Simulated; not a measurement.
# Bands by layer and vacuum level of monolayer H-MoTe2, part 2 of 4

Aim: the bands that angle-resolved photoemission would see on monolayer H-MoTe2, and the vacuum level.

From the literature, measured:
- Band energy, valence band maximum at K minus valence band top at Gamma: 0.615 eV (ARPES (He I, 21.2 eV); pristine exfoliated monolayer, measured at 30-40 K). “Direct Measurement of the Electronic Structure and band gap nature of atomic-layer-thick 2H-MoTe2”, 2020, arxiv:2001.05894.
- Spin–orbit splitting, valence band spin splitting at K: 212 meV (ARPES, Gaussian fit of EDC; pristine exfoliated monolayer, measured at 30-40 K). “Direct Measurement of the Electronic Structure and band gap nature of atomic-layer-thick 2H-MoTe2”, 2020, arxiv:2001.05894.

DFT, PBE, plane-wave PAW, default files, scalar-relativistic (the session's first sound run).

So far, gap on the k-mesh (eV): step 2 (the crystal that the slab is cut from) 0.760.

### Step 3. Relaxing the atoms

System of this step: Te2Mo. The cell holds 3 atoms: 2 Te and 1 Mo. Its edges and angles: a = 3.518 Å, b = 3.518 Å, c = 18.605 Å, α = 90.0°, β = 90.0°, γ = 120.0°. It derives from Te2Mo. How the cell was made: sheets cut from a layered crystal; 1 sheet. Regions: L1, 1 atom (1 Te); L2, 1 atom (1 Mo); L3, 1 atom (1 Te). Vacuum lies along c.

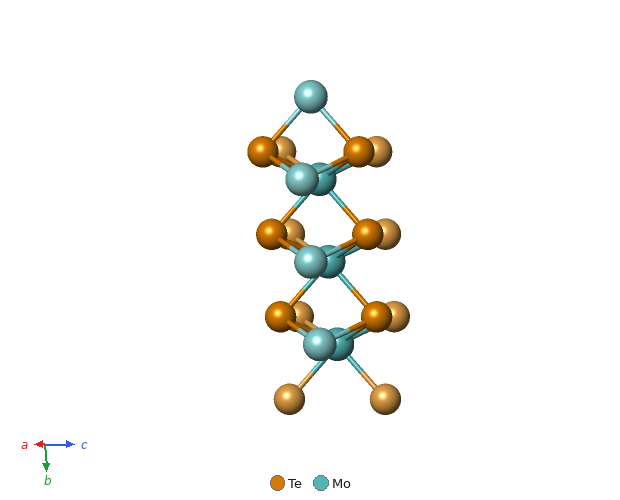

The cell of this step (tellurium orange, molybdenum teal). 1×3×1 cells are drawn. Some periodic images of atoms are drawn too.

Levels and vacuum steps follow bond lengths, so the atoms are relaxed first. A dispersion term is on.

input.yaml reads:

```yaml
crystal:
  lattice:
    - [3.5182, 0.0, 0.0]
    - [-1.7591, 3.046850576, 0.0]
    - [0.0, 0.0, 18.6051888]
  atoms:
    - { symbol: Te, position: [0.666666667, 0.333333333, 0.596886649] }
    - { symbol: Mo, position: [0.333333333, 0.666666667, 0.5] }
    - { symbol: Te, position: [0.666666667, 0.333333333, 0.403113351] }
kpoints:
  mp_grid: { grid: [6, 6, 1] }
scf:
  occupations: { method: fermi_dirac, width: 0.02 }
  n_extra_bands: 8
hamiltonian:
  xc: pbe
  pseudopotentials: { kind: paw }
  dispersion: d3bj
output:
  forces: true
  write_potential: true
  volumetric_format: []
relax:
  f_tol: 0.03
  max_steps: 45
```

Command:

```console
$ dft run input.yaml --threads 2 --pin off --max-ram 4096MiB --backend cpu --events-out ev --progress --plain --runs-dir out
```

Numbers of over 12 decimals in the logs are rounded to 6 here.

Output:

```text
[...]
Crystal: 3 atoms, lattice volume = 199.437 Å³
Basis set: ecut = 420 eV, 3873 PW (Γ), exchange–correlation on 48×48×250 points (8 copies of the dense FFT grid, shifted against one another)
Bands: 31, of which v1, the nominal top of the filled ones, is band 23 counted from 1 (22 counted from 0)
Symmetry: 12 space group operations
[...]
k-points: 7 of 36 (time reversal used)
[...]
SCF iter   1: F=—  HF=-18917.907285 eV  |F-HF|=—  |Δ(HF+E_count)|=         —  Δρ=3.03e-3  dr2=6.69e-3  ethr=1.77e-3  ⟨swp⟩=9.9  Hψ=1118  notcnv=0
[...]
SCF iter   6: F=-18917.914319 eV  HF=-18917.914318 eV  |F-HF|=3.61e-7  |Δ(HF+E_count)|=   7.01e-6  Δρ=1.22e-5  dr2=5.12e-7  ethr=1.21e-8  ⟨swp⟩=9.9  Hψ=1585  notcnv=0
SCF 1 converged in 6 iterations: F = -18917.914319 eV  dr2 = 5.12e-7
[...]
relax step   1: F+E_penalty+E_count = -18917.91431886 eV  Δ(F+E_penalty+E_count) = +0.000e0 eV  max|allowed force component| = 1.279e-1 eV/Å  Δτ_max = 0.0000 Å  (6 SCF iters, dr2 threshold 2.25e-5 eV, accepted)
[...]
iter 1 solved again at ethr=2.20e-5 eV; its pass at ethr=3.10e-3 eV (dr2=1.01e-2 eV) is discarded
[...]
SCF iter   5: F=-18917.906729 eV  HF=-18917.906729 eV  |F-HF|=1.81e-7  |Δ(HF+E_count)|=   1.49e-6  Δρ=2.09e-5  dr2=9.92e-7  ethr=2.22e-9  ⟨swp⟩=9.9  Hψ=1550  notcnv=0
SCF 2 converged in 5 iterations: F = -18917.906729 eV  dr2 = 9.92e-7
relax step   2: F+E_penalty+E_count = -18917.90672909 eV  Δ(F+E_penalty+E_count) = +7.590e-3 eV  max|allowed force component| = 3.389e-1 eV/Å  Δτ_max = 0.0348 Å  (5 SCF iters, dr2 threshold 1.02e-6 eV, rejected (line search))
SCF iter   1: F=—  HF=-18917.916232 eV  |F-HF|=—  |Δ(HF+E_count)|=         —  Δρ=1.18e-3  dr2=4.79e-3  ethr=1.07e-4  ⟨swp⟩=4.9  Hψ=532  notcnv=0  defer=18
[...]
SCF iter   6: F=-18917.915490 eV  HF=-18917.915490 eV  |F-HF|=1.58e-8  |Δ(HF+E_count)|=   1.56e-7  Δρ=3.23e-6  dr2=4.53e-8  ethr=2.17e-10  ⟨swp⟩=10.4  Hψ=1403  notcnv=0
SCF 3 converged in 6 iterations: F = -18917.915490 eV  dr2 = 4.53e-8
relax step   3: F+E_penalty+E_count = -18917.91549038 eV  Δ(F+E_penalty+E_count) = -1.172e-3 eV  max|allowed force component| = 4.361e-3 eV/Å  Δτ_max = 0.0095 Å  (6 SCF iters, accepted)
NSCF: frozen V_eff on 7 k-points
the band table was solved once a step of the walk had ended and its energy, with any forces and stress, was formed, with the checks that follow a solve (1379 applications of the Hamiltonian). They found nothing against the state; the energy, forces and stress were not computed again (output.eigenvalues in the input reference)
WARN: The output density's exchange-correlation potential varies sharply where the density is thin. Do not read a vacuum level from v_tot or v_xc, or from such a field of the output density. On a cell that repeats whose density bears no net charge and no dipole along the vacuum's axis use v_es (v_loc + v_h of the components); under efield.dipole_correction with no amplitude use v_es + v_field, which holds any externa [...]
SCF converged after 6 iterations
Free energy (F): -18917.915490 eV
[...]
Internal energy: -18917.915490 eV  (E = F + TS)
E sigma→0 (E₀):  -18917.915490 eV
Fermi energy:    2.186604 eV
[...]
--- Forces (eV/Å), atoms counted from 1 ---
  atom   1  Te    -0.00000000    -0.00000000    -0.00436144
  atom   2  Mo     0.00000000     0.00000000     0.00000000
  atom   3  Te    -0.00000000    -0.00000000     0.00436144
  max |Σ_I F_I| component: 1.16e-17 eV/Å
--- Band table (eV; the first three rows and the last of 7) ---
  k-point 0: bands = [... 19 lower, -0.0060, 0.7690, 0.7690, 1.0702, 4.7632, 4.7632, 5.0392, 5.0392, ... 4 higher]
  k-point 1: bands = [... 19 lower, 0.3029, 0.3233, 0.7711, 1.0012, 3.5877, 3.8293, 4.3396, 5.0141, ... 4 higher]
  k-point 2: bands = [... 19 lower, -0.3750, 0.1039, 0.6167, 0.9910, 3.0800, 3.3964, 4.2748, 5.2621, ... 4 higher]
  k-point 6: bands = [... 19 lower, -1.3887, -1.3176, -0.1678, 1.6101, 2.7632, 3.4493, 4.1878, 5.7319, ... 4 higher]
--- Relaxed structure (3 steps of the walk, 2 accepted, 0 SCFs on fresh bases) ---
  F+E_penalty+E_count = -18917.91549038 eV   max|allowed force component| = 4.361e-3 eV/Å
  atoms:
    - { symbol: Te, position: [0.666667, 0.333333, 0.597399] }
    - { symbol: Mo, position: [0.333333, 0.666667, 0.5] }
    - { symbol: Te, position: [0.666667, 0.333333, 0.402601] }
```

Run time: 4.1 s. Hardware: 2 threads of Arm Neoverse V2, shared host; peak memory 0.41 GiB; 7.9 s of CPU time.

The steps of the relaxation:

```
step  energy less that of the first step (eV)  largest force component (eV/Å)
   1                                   0.0000                          0.1279
   2                                   0.0076                          0.3389
   3                                  -0.0012                          0.0044
```

Relaxation step 2 was tried and not accepted.

Forces are held to the 12 operations that the run works with; a distortion that breaks them can't arise in this run.

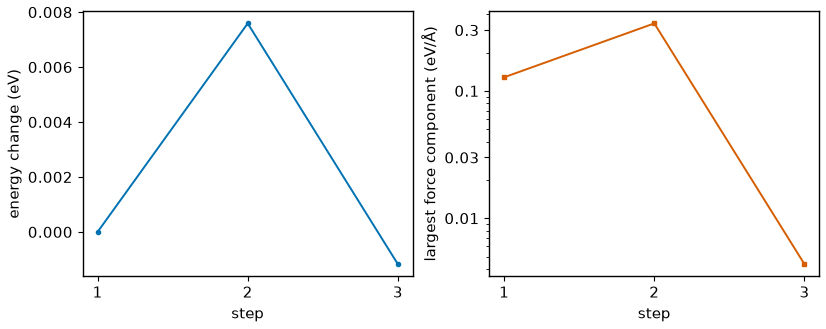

Energy and largest force along the relaxation.

The relaxed structure:

```cif
data_structure
_symmetry_space_group_name_H-M 'P 1'
_symmetry_Int_Tables_number 1
_cell_length_a 3.5182
_cell_length_b 3.5182
_cell_length_c 18.6052
_cell_angle_alpha 90.000
_cell_angle_beta 90.000
_cell_angle_gamma 120.000
_cell_volume 199.44
loop_
_atom_site_label
_atom_site_type_symbol
_atom_site_fract_x
_atom_site_fract_y
_atom_site_fract_z
_atom_site_occupancy
Te1 Te 0.66667 0.33333 0.59740 1
Mo2 Mo 0.33333 0.66667 0.50000 1
Te3 Te 0.66667 0.33333 0.40260 1
```

A gap read on the k-mesh alone can miss the band edges.

This step gave:

```yaml
free_energy: -18917.9155 eV
fermi_energy: 2.187 eV
symmetry_operations: 12
gap_on_the_k_mesh: 1.153 eV
ionisation_potential_upper_face: 4.840 eV
upper_vacuum_level_less_the_lowest_empty_level_kohn_sham_affinity: 3.688 eV
ionisation_potential_lower_face: 4.840 eV
```

The relaxation ends 0.4 meV an atom lower, with a largest force component of 0.0044 eV/Å.

### Step 4. Layer-resolved bands, DOS and potential

The main run: bands along the zone's path, the projected DOS and the planar potential.

input.yaml reads:

```yaml
crystal:
  lattice:
    - [3.5182000002, 0.0, 0.0]
    - [-1.7591000001, 3.0468505758, 0.0]
    - [0.0, 0.0, 18.6051888]
  atoms:
    - { symbol: Te, position: [0.6666666667, 0.3333333333, 0.5973985551] }
    - { symbol: Mo, position: [0.3333333333, 0.6666666667, 0.5] }
    - { symbol: Te, position: [0.6666666667, 0.3333333333, 0.4026014449] }
kpoints:
  mp_grid: { grid: [12, 12, 1] }
scf:
  occupations: { method: fermi_dirac, width: 0.02 }
  n_extra_bands: 8
hamiltonian:
  xc: pbe
  pseudopotentials: { kind: paw }
output:
  forces: true
  write_potential: true
  volumetric_format: []
  efg: { contact_densities: true }
  dos:
    projected: true
    de: 0.05
    e_range: [-30, 12]
    method: { smearing: { sigma: 0.12, scheme: gaussian } }
  eigenstates:
    kpoints:
      - [0.33333333, 0.33333333, 0.0]
      - [0.31666667, 0.31666667, 0.0]
      - [0.3, 0.3, 0.0]
      - [0.28333333, 0.28333333, 0.0]
      - [0.26666667, 0.26666667, 0.0]
      - [0.25, 0.25, 0.0]
      # [... 40 more points ...]
      - [0.36666667, 0.26666667, 0.0]
      - [0.35, 0.3, 0.0]
    e_range: [-8.0, 6.0]
    unfold:
      supercell_matrix: [[1, 0, 0], [0, 1, 0], [0, 0, 1]]
      layers:
        axis: 3
        edges: [0.18812, 0.427335, 0.451557, 0.548443, 0.572665, 0.81188]
```

Output:

```text
[...]
Crystal: 3 atoms, lattice volume = 199.437 Å³
Basis set: ecut = 420 eV, 3873 PW (Γ), exchange–correlation on 48×48×250 points (8 copies of the dense FFT grid, shifted against one another)
Bands: 31, of which v1, the nominal top of the filled ones, is band 23 counted from 1 (22 counted from 0)
Symmetry: 12 space group operations
[...]
k-points: 19 of 144 (time reversal used)
[...]
SCF iter   1: F=—  HF=-18916.713582 eV  |F-HF|=—  |Δ(HF+E_count)|=         —  Δρ=3.00e-3  dr2=6.58e-3  ethr=1.77e-3  ⟨swp⟩=10.1  Hψ=3138  notcnv=0
[...]
SCF iter   7: F=-18916.720590 eV  HF=-18916.720590 eV  |F-HF|=9.88e-9  |Δ(HF+E_count)|=   7.20e-7  Δρ=2.32e-6  dr2=1.30e-8  ethr=2.17e-10  ⟨swp⟩=18.5  Hψ=4694  notcnv=0
SCF 1 converged in 7 iterations: F = -18916.720590 eV  dr2 = 1.30e-8
[...]
SCF converged after 7 iterations
Free energy (F): -18916.720590 eV
[...]
Internal energy: -18916.720590 eV  (E = F + TS)
E sigma→0 (E₀):  -18916.720590 eV
Fermi energy:    2.186206 eV
[...]
--- Forces (eV/Å), atoms counted from 1 ---
  atom   1  Te    -0.00000000     0.00000000     0.13054905
  atom   2  Mo     0.00000000    -0.00000000     0.00000000
  atom   3  Te     0.00000000     0.00000000    -0.13054905
  max |Σ_I F_I| component: 1.85e-17 eV/Å
[...]
atom   1  Te V_zz =   -20.770553   η = 0.0000   by run symmetry: allowed
            electrostatic potential = -8639.702862 V   contact ρ = 1468737.258431 e/Å³
  atom   2  Mo V_zz =    -6.312449   η = 0.0000   by run symmetry: allowed
            electrostatic potential = -6342.098524 V   contact ρ = 595242.447947 e/Å³
  atom   3  Te V_zz =   -20.770553   η = 0.0000   by run symmetry: allowed
            electrostatic potential = -8639.702862 V   contact ρ = 1468737.258431 e/Å³
--- Band table (eV; the first three rows and the last of 19) ---
  k-point 0: bands = [... 19 lower, -0.0070, 0.7693, 0.7693, 1.0708, 4.7634, 4.7634, 5.0389, 5.0389, ... 4 higher]
  k-point 1: bands = [... 19 lower, 0.0736, 0.6404, 0.8380, 1.0677, 4.3573, 4.4640, 4.8267, 4.8428, ... 4 higher]
  k-point 2: bands = [... 19 lower, 0.3019, 0.3236, 0.7712, 1.0016, 3.5872, 3.8295, 4.3392, 5.0143, ... 4 higher]
  k-point 18: bands = [... 19 lower, -1.3884, -1.3182, -0.1679, 1.6088, 2.7637, 3.4494, 4.1865, 5.7321, ... 4 higher]
```

It took 16 s on 2 threads; peak memory 0.54 GiB.

Numbers from this step:

```yaml
free_energy: -18916.7206 eV
fermi_energy: 2.186 eV
gap_on_the_k_mesh: 1.155 eV
ionisation_potential_upper_face: 4.842 eV
upper_vacuum_level_less_the_lowest_empty_level_kohn_sham_affinity: 3.687 eV
ionisation_potential_lower_face: 4.842 eV
```

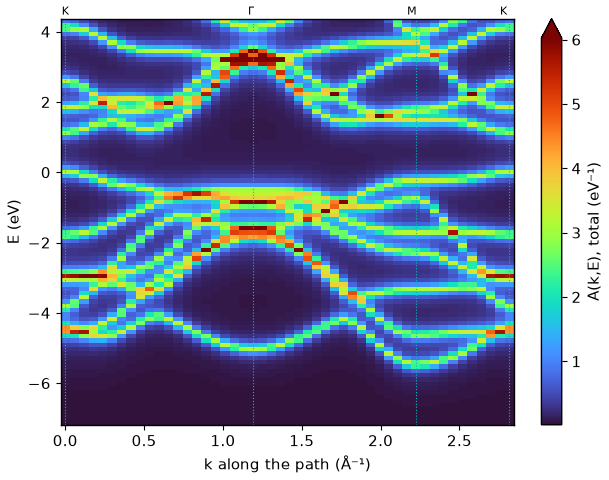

A(k,E), total over k along the path and E. Zero: valence-band maximum.

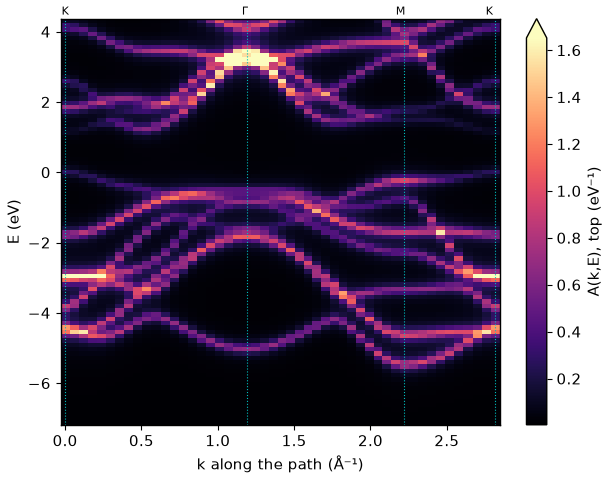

A(k,E), top over k along the path and E. Zero: valence-band maximum.

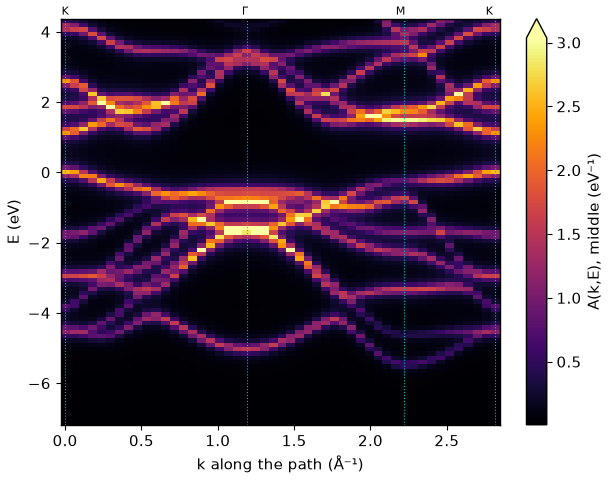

A(k,E), middle over k along the path and E. Zero: valence-band maximum.

Peaks of A(k,E) at the labelled points: for each region the eleven nearest the zero at most, each over 6 % of that point's highest, and the highest may be left out; weight and spread sum the levels within three half widths or 0.3 eV, so near peaks share levels. Peaks of the spectral function, the first 40 of 82 rows:

```
point  weight on  E (eV)  A (1/eV)  weight near the peak  rms spread of levels (eV)
    K      total   -4.52     4.411                     2                      0.072
    K      total   -4.42     4.441                     2                      0.072
    K      total   -3.84     3.431                     1                          0
    K      total   -2.96     5.769                     2                      0.035
    K      total   -1.78     3.254                     1                          0
    K      total       0     3.246                     1                          0
    K      total    1.16     3.305                     1                          0
    K      total    1.84     3.333                     1                          0
    K      total    2.58      3.29                     1                          0
    K      total    4.12     3.261                     1                          0
    K        top   -4.42     1.295                 0.557                      0.072
    K        top   -3.84     0.983                 0.286                          0
    K        top   -2.98     1.805                 0.622                      0.034
    K        top   -1.78     0.798                 0.245                          0
    K        top       0     0.273                 0.082                          0
    K        top    1.16     0.125                 0.032                          0
    K        top    1.84     0.723                 0.223                          0
    K        top    2.58     0.326                 0.096                          0
    K        top    4.12     0.455                 0.137                          0
    K     middle   -4.54      1.13                 0.448                      0.068
    K     middle   -3.84     0.834                 0.243                          0
    K     middle   -2.92     1.667                 0.538                      0.023
    K     middle   -1.78     1.273                 0.392                          0
    K     middle       0     2.569                 0.796                          0
    K     middle    1.16     2.702                 0.827                          0
    K     middle    1.84      1.74                 0.512                          0
    K     middle    2.58     2.366                 0.725                          0
    K     middle    4.12     1.858                 0.572                          0
    Γ      total   -5.02     3.187                     1                          0
    Γ      total    -1.8     4.636                     3                      0.095
    Γ      total   -1.62     7.143                     3                      0.095
    Γ      total   -0.84     6.821                     2                          0
    Γ      total   -0.54     3.914                     3                      0.142
    Γ      total    3.16     7.187                     4                      0.138
    Γ      total    3.42     7.182                     4                      0.138
    Γ      total    4.12     3.609                     1                          0
    Γ        top   -5.02     0.695                 0.218                          0
    Γ        top   -1.82     1.104                 0.454                      0.092
    Γ        top   -0.84     0.685                 0.194                          0
    Γ        top   -0.54     0.571                 0.349                       0.15
```

The DOS has structure finer than the step of the table below, so its rows give means over 1 eV, whole bins alone (the curve runs from -14.4 to 6.00 eV). Peaks (eV: height): total -3.3: 5.37, 1.4: 4.72, 1.8: 4.72, 3.5: 5.04; Te 5p -4.4: 2.46, -3.3: 3.26, -1.2: 2.60, 3.5: 2.71; Mo 4d -1.3: 2.25, -0.6: 2.40, 1.5: 3.23, 1.8: 3.26; Te 5s -11.5: 1.41, -10.6: 2.93, -10.4: 2.88; Mo 5s -12.0: 0.221, -3.4: 0.219, 4.3: 0.465, 4.9: 0.511.

* holds the states left over by the projection beside any projected weight of its own. The DOS by E, zero at the valence-band maximum; means over each step; values in states/eV/cell:

```
E (eV)   total    Te 5p    Mo 4d    Te 5s    Mo 5s   Mo 5p*    Te 4d
   -13  0.0840  0.00132   4.3e-4   0.0513   0.0309   5.7e-5   2.5e-6
   -12   0.776   0.0363   0.0124    0.564    0.159  0.00426   5.5e-5
   -11    2.12    0.107    0.148     1.75   0.0958   0.0158   2.2e-4
   -10    1.02   0.0164    0.135    0.864  0.00402  0.00396   8.9e-5
    -9       0        0        0        0        0        0        0
    -8       0        0        0        0        0        0        0
    -7       0        0        0        0        0        0        0
    -6  0.0180   0.0133  0.00227   3.2e-4  0.00183   2.1e-4   3.9e-6
    -5    1.55     1.08    0.305   0.0447    0.102   0.0203   6.5e-4
    -4    1.86     1.25    0.491   0.0551   0.0389   0.0268   7.8e-4
    -3    3.10     1.91    0.905    0.149   0.0798   0.0513  0.00150
    -2    2.79     1.52     1.15   0.0656   0.0135   0.0366  0.00139
    -1    3.48     1.69     1.64   0.0505   0.0192   0.0788  0.00161
     0    1.21    0.446    0.721  0.00454   0.0140   0.0230   2.9e-4
     1    1.20    0.322    0.811   0.0109   0.0202   0.0334   3.7e-4
     2    3.75     1.27     2.19   0.0913   0.0466    0.148  0.00152
     3    1.84     1.03    0.654   0.0538  0.00211    0.102   6.4e-4
     4    1.69    0.643    0.512   0.0581    0.156    0.318   5.3e-4
     5    1.74   0.0845   0.0412   0.0179    0.260     1.34   3.1e-4
```

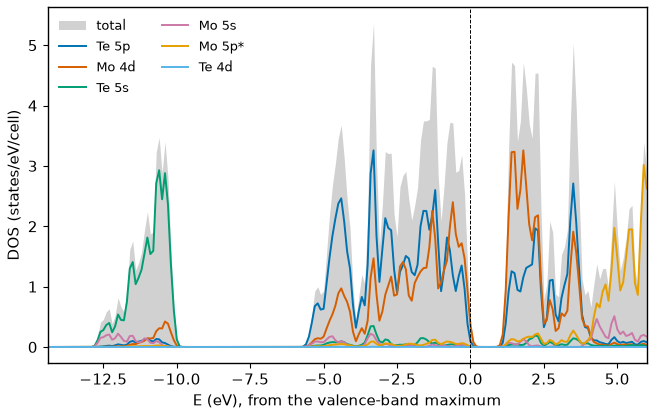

DOS, plotted against E.

Sums over each group's atoms; a table of it gives point samples, which can step over narrow peaks. The DOS of the group by E, zero at the valence-band maximum; 7 of 8 lines; values in states/eV:

```
E (eV)  layer 2: Mo 4d  layer 1: Te 5p  layer 3: Te 5p  layer 1: Te 5s  layer 3: Te 5s  layer 2: Mo 5s  layer 1: Te 4d
 -12.5         0.00291         0.00534         0.00534           0.146           0.146           0.167          8.2e-6
 -10.0          0.0561         0.00126         0.00126           0.154           0.154          9.3e-5          9.0e-6
  -7.5               0               0               0               0               0               0               0
  -5.0           0.212           0.398           0.398          0.0206          0.0206          0.0976          2.5e-4
  -2.5           0.981           0.570           0.570          0.0146          0.0146         0.00839          6.6e-4
   0.0           0.475           0.108           0.108          5.1e-4          5.1e-4         0.00959          6.8e-5
   2.5           0.722           0.337           0.337          0.0243          0.0243         0.00446          4.1e-4
   5.0          0.0446          0.0491          0.0491         0.00855         0.00855           0.304          1.8e-4
```

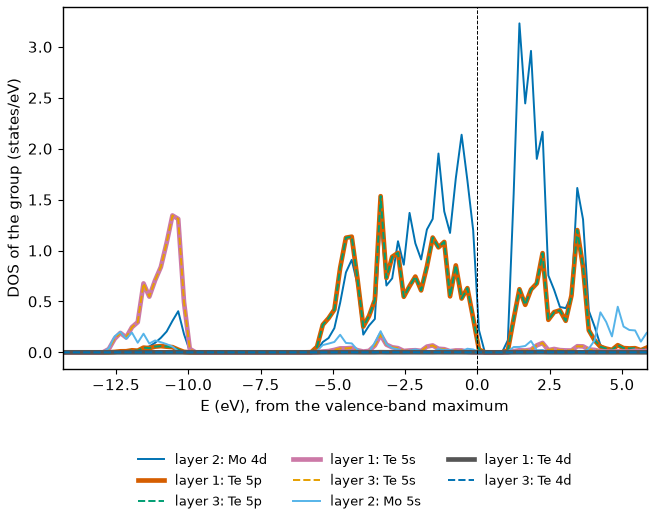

DOS of the group, plotted against E.

This run's widths, added to any smearing of the DOS itself: Gaussian 0.6 eV, Lorentzian 0.1 eV plus 0.03 an eV of depth. The intensity by binding energy, zero at the valence-band maximum; values in % of the maximum within 13 eV:

```
binding energy (eV)  21.2 eV  60 eV  150 eV  1486.7 eV  9251.7 eV
                  0     41.5   41.5    40.6       35.4       13.3
                  2     76.4   76.4    76.6       77.3       41.6
                  4     41.7   41.6    43.3       49.9       33.8
                  6     2.68   2.82    3.11       3.73       3.00
                  8    0.607   1.06    1.49       1.64       2.06
                 10     6.15   18.2    29.1       31.4       46.7
                 12        -   10.8    19.2       21.7       34.7
                 14        -  0.685    1.13       1.26       1.90
```

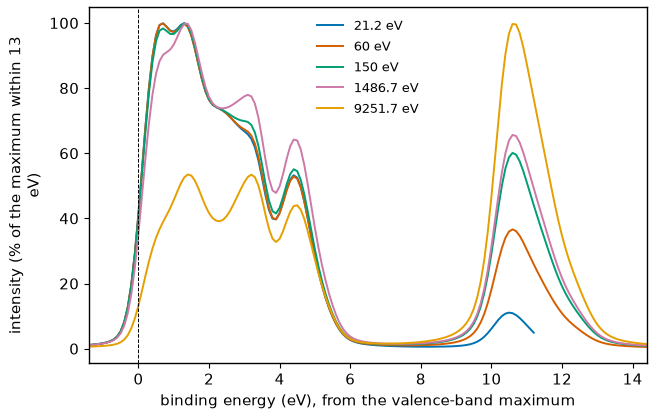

Intensity, plotted against binding energy.

(Part 2 of 4 ends here.)

[Logs are printed without paths, hosts, clocks, repeated set-up lines and the standing remarks that a program may print on its own settings, such as how far it seeks lower states.]

[Hosts, paths, dates, database ids (printed as entryN), source tags and the programs' standing remarks are cut or masked in the printed files.]

[Maps of the electrostatic potential energy from the program leave out the sawtooth potential of an applied field or a dipole correction, so their vacuum need not be flat; work functions include it.]
